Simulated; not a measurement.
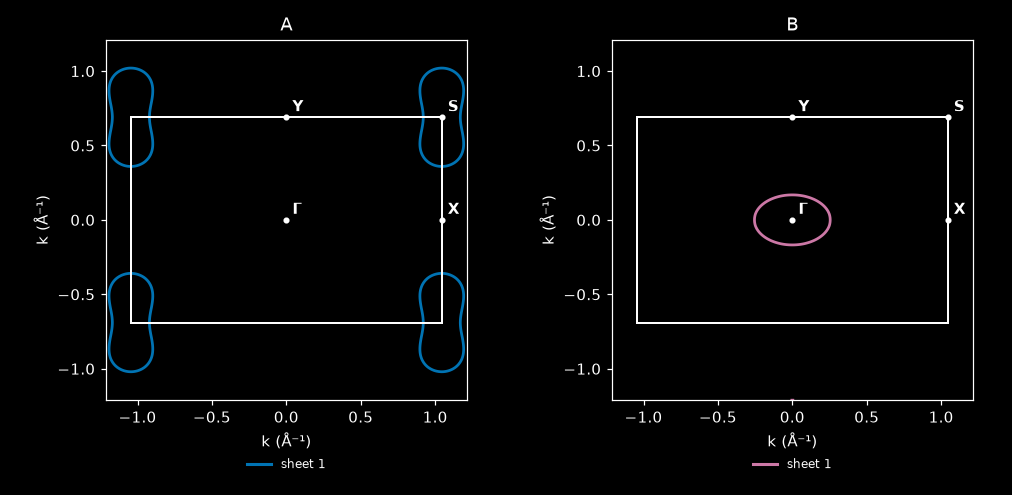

Constant-energy contours of a single layer of Ag₂PdO₂ (space group of the slab cell Pmmm) near its two band edges (0.30 eV into the valence band, 0.20 eV into the conduction band), in unknown order.

Computed with an electronic-structure code, DFT PBE, spin-orbit coupling, plane waves, PAW; levels and slopes on a dense k mesh at the converged density. Non-magnetic. With an inversion centre and no moment every band is doubly degenerate; a pair is shown and named once. k mesh for the levels: 42×28×1. Unrelaxed database geometry (largest force 0.4 eV/Å).

Masses come from a second pass at points close to the extrema; at the energies drawn a band may no longer be parabolic.

Question: Which panel shows the holes and which the electrons?

Answer: A shows the valence band (holes), B the conduction band (electrons).

Question: Describe the extrema and the gap.

Answer: Valence band (extrema up to 0.30 eV from the edge): one maximum at S, principal masses 0.16 and 1.17 mₑ. Band pair 67/68 forms the valence edge.
Conduction band (extrema up to 0.20 eV from the edge): one minimum at Γ, principal masses 0.54 and 1.17 mₑ. Band pair 69/70 forms the conduction edge.
The gap is indirect, 0.41 eV at this level of theory (semilocal functionals give gaps that are too small, and can reorder valleys that lie close).

Time for the whole run: 11 min on 2 threads of Intel(R) Xeon(R) Platinum 8375C CPU @ 2.90GHz (Ice Lake), on a shared host, peak memory 4.5 GiB.
